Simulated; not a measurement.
**AlN: 6 runs along one coordinate**

System: AlN (P2₁, 4 atoms in the cell).
Method: DFT LDA, scalar-relativistic, plane waves, PAW, PAW set soft_1, no spin polarisation.

The 6 runs differ only in the geometry, by a shift of atoms along one path in a fixed cell. The shift s is measured from run 4: Al1 moves along the Cartesian direction (0.00, −1.00, 0.00), and Al2, N3 and N4 with it in fixed proportion. The structure derives from an entry of the Crystallography Open Database.

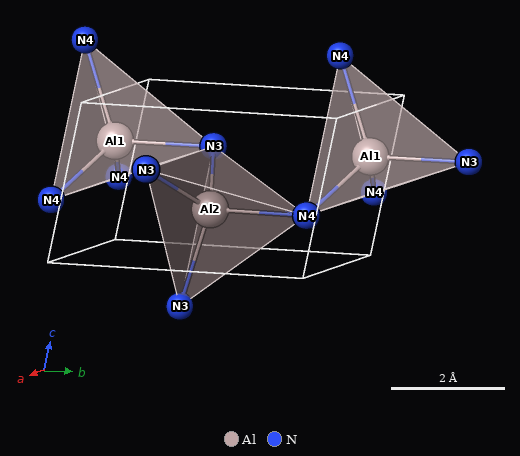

Figure 1. The structure of run 4 (polyhedral view of the cell of the calculation, set on other vectors, seen slightly off an axis; polyhedra are completed across the faces of the cell; atoms are numbered from 1 in the order of the input).

**Input of run 4**
```yaml
crystal:
  lattice:
    - [3.0886152929, 0.0, 0.0]
    - [-1.5443076465, 2.6748193062, 0.0]
    - [0.0, 0.0, 4.9435842906]
  atoms:
    - { symbol: Al, position: [0.3240411434, 0.6666666667, 0.0015210182] }
    - { symbol: Al, position: [0.6759588566, 0.3333333333, 0.5015210182] }
    - { symbol: "N", position: [0.3416263521, 0.6666666667, 0.3834789818] }
    - { symbol: "N", position: [0.6583736479, 0.3333333333, 0.8834789818] }
basis:
  ecutwfc: 520.0
kpoints:
  mp_grid: { grid: [9, 9, 6] }
hamiltonian:
  xc: lda
  pseudopotentials: { kind: paw, paw: { folder: soft_1 } }
scf:
  occupations: { method: gaussian, width: 0.05 }
output:
  forces: true
  stress: true
  eigenvalues: true
```

Command:
```bash
dft run input.yaml --threads 1 --pin off --max-ram 2048MiB --backend cpu --events-out ev --progress --plain --runs-dir out
```

Lattice vectors (Å) and fractional positions of run 4:
```
   3.088615    0.000000    0.000000
  -1.544308    2.674819    0.000000
   0.000000    0.000000    4.943584
Al  0.324041  0.666667  0.001521
Al  0.675959  0.333333  0.501521
N   0.341626  0.666667  0.383479
N   0.658374  0.333333  0.883479
```

Run 2 differs from it as follows:
```diff
-    - { symbol: Al, position: [0.3240411434, 0.6666666667, 0.0015210182] }
-    - { symbol: Al, position: [0.6759588566, 0.3333333333, 0.5015210182] }
-    - { symbol: "N", position: [0.3416263521, 0.6666666667, 0.3834789818] }
-    - { symbol: "N", position: [0.6583736479, 0.3333333333, 0.8834789818] }
+    - { symbol: Al, position: [0.3347521473, 0.6880886745, 0.0015210182] }
+    - { symbol: Al, position: [0.6652478527, 0.3119113255, 0.5015210182] }
+    - { symbol: "N", position: [0.3320670817, 0.647548126, 0.3834789818] }
+    - { symbol: "N", position: [0.6679329183, 0.352451874, 0.8834789818] }
```

**Results, with one run withheld**

```csv
run,shift s of Al1 (Å),"free energy per atom, from the lowest run given (meV)",pressure (GPa),gap on the mesh (eV),force along the path (eV/Å)
1,−0.0860,15.09,−0.24,4.32,1.423
2,−0.0573,?,?,?,?
3,−0.0287,1.63,−0.05,4.40,0.462
4,0.0000,0.00,−0.03,4.41,−0.005
5,0.0573,6.58,−0.12,4.37,−0.908
6,0.0860,14.67,−0.24,4.32,−1.346
```

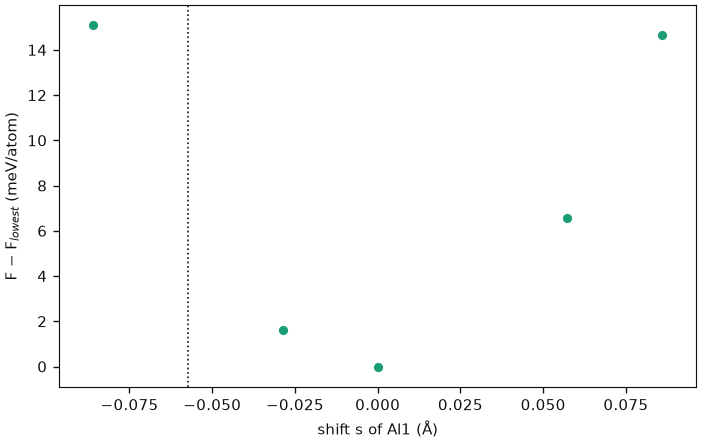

Figure 2. Free energy per atom of the runs given; the dotted line marks run 2.

Estimate the energy of run 2 from the others.

A cubic polynomial in the coordinate, fitted to the 5 runs given, misses them by under 0.01 meV per atom. With x = s − 0.0057, it reads F = 0.070117 + 24.12 x + 2003.6 x² − 496.78 x³ (meV per atom). At run 2 it gives 6.63 meV per atom, and the run itself gives 6.63. The slope of the fit gives a force −dF/ds of 0.937 eV/Å along the path (summed over the atoms that move), and the printed forces give 0.937 eV/Å. The fit has its minimum at s = −0.0003 Å. The gap on the mesh lies between 4.32 eV (run 1) and 4.41 eV (run 4); run 2 has 4.37 eV. These are gaps of this functional on this mesh, which can miss the band edges; they aren't the measured gap.

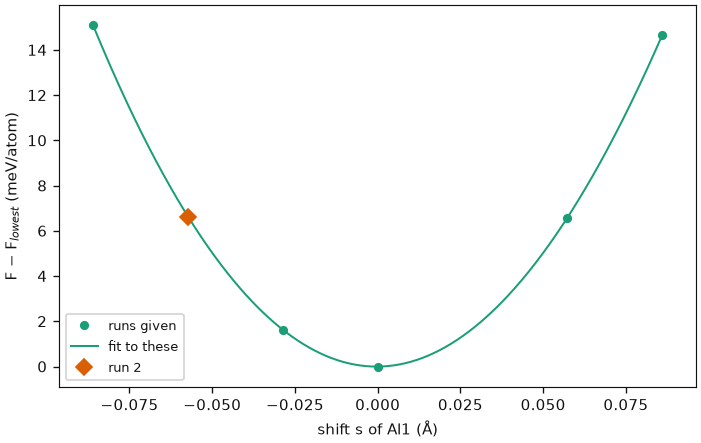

Figure 3. The fit and the withheld run.

**Output, shortened to warnings, some set-up lines, iterations and results (run 2)**
```
Warning: [file] the record states the generating functional pbe (its physics header spells it `PBE`), which answers neither for hamiltonian.xc's functional nor for the lda family's — results may be inconsistent (PPs are generated against a specific XC)
Warning: [file] the record states the generating functional pbe (its physics header spells it `PBE`), which answers neither for hamiltonian.xc's functional nor for the lda family's — results may be inconsistent (PPs are generated against a specific XC)
Basis set: ecut = 520 eV, 1099 PW (Γ)
Symmetry: 2 space group operations
k-points: 164 of 486 (time reversal used)
Initial density: superposition of atomic densities (chi_scale 0.1, normalization cell, long waves kept (reshape's long-wave potential 0.00 eV rms))
[...]
SCF iter   1: F=—  HF=-1782.744550 eV  |F-HF|=—  |Δ(HF+E_count)|=         —  Δρ=1.37e-1  dr2=9.30e0  ethr=3.10e-3  ⟨swp⟩=5.4  Hψ=12210  notcnv=0
SCF iter   2: F=—  HF=-1779.827537 eV  |F-HF|=—  |Δ(HF+E_count)|=    2.92e0  Δρ=3.51e-2  dr2=3.39e-1  ethr=3.10e-3  ⟨swp⟩=3.0  Hψ=5842  notcnv=0
SCF iter   3: F=—  HF=-1779.702979 eV  |F-HF|=—  |Δ(HF+E_count)|=   1.25e-1  Δρ=1.31e-2  dr2=4.06e-2  ethr=2.12e-3  ⟨swp⟩=1.0  Hψ=2184  notcnv=0
SCF iter   4: F=—  HF=-1779.686825 eV  |F-HF|=—  |Δ(HF+E_count)|=   1.62e-2  Δρ=4.94e-4  dr2=7.28e-5  ethr=2.54e-4  ⟨swp⟩=2.0  Hψ=2622  notcnv=0
SCF iter   5: F=—  HF=-1779.686821 eV  |F-HF|=—  |Δ(HF+E_count)|=   3.95e-6  Δρ=4.61e-5  dr2=5.66e-7  ethr=4.55e-7  ⟨swp⟩=2.0  Hψ=3165  notcnv=0
SCF iter   6: F=-1779.686821 eV  HF=-1779.686821 eV  |F-HF|=2.26e-9  |Δ(HF+E_count)|=   8.07e-8  Δρ=8.56e-6  dr2=1.13e-8  ethr=6.25e-10  ⟨swp⟩=5.1  Hψ=10384  notcnv=0
SCF 1 converged in 6 iterations: F = -1779.686821 eV  dr2 = 1.13e-8
SCF converged after 6 iterations
Free energy (F): -1779.686821 eV
Harris-Foulkes:  -1779.686821 eV  (|F-HF|=2.26e-9)
Internal energy: -1779.686821 eV  (E = F + TS)
E sigma→0 (E₀):  -1779.686821 eV
Fermi energy:    9.306607 eV
--- Per-component energies (eV) ---
  E_band       = 29.477184
  E_kinetic    = 313.743960
  E_local      = -417.362683  (includes V_loc(G=0)·N_el)
  E_nonlocal   = 93.530587
  E_hartree    = 152.269226
  E_xc         = -196.337403
  E_vxc        = -213.780004  (∫ρ·V_xc dr)
  E_paw        = -1129.347352  (= ΣΔE_a)
  E_vpaw       = -51.192827  (= ΣTr[D̂ρ^β])
  E_aug_tail   = -0.000084  (compensation charges beyond the density's cutoff)
  E_ewald      = -596.454593
  E_core_change = 0.271521  (= ΣΔE_core)
  E_smearing   = -0.000000  (= −TS)
  E_closure    = 0.000000  (closes the sum)
  Σ components = -1779.686821   (vs F -1779.686821, Δ=0.00e0)
--- Forces (eV/Å), atoms counted from 1 ---
  atom   1  Al     0.14745676    -0.33742258     0.02952652
  atom   2  Al    -0.14745676     0.33742258     0.02952652
  atom   3  N     -0.08262530     0.14691579    -0.02950251
  atom   4  N      0.08262530    -0.14691579    -0.02950251
  max |Σ_I F_I| component: 4.80e-5 eV/Å
--- Stress (GPa, compression-positive) ---
        0.132536       0.075269       0.000000
        0.075268      -0.496628       0.000000
        0.000000       0.000000      -0.003107
  P = ⅓ Tr σ = -0.1224 GPa (-1.224 kbar)
```

Warnings of the run: the PAW datasets were made with another functional.

Run times: 6 timed runs behind this (LDA single point; inputs of 4 atoms) needed 16 to 17 s of wall time each (median 16 s), on one thread of Arm Neoverse N1. The hosts were shared with other jobs. The program was a development build.
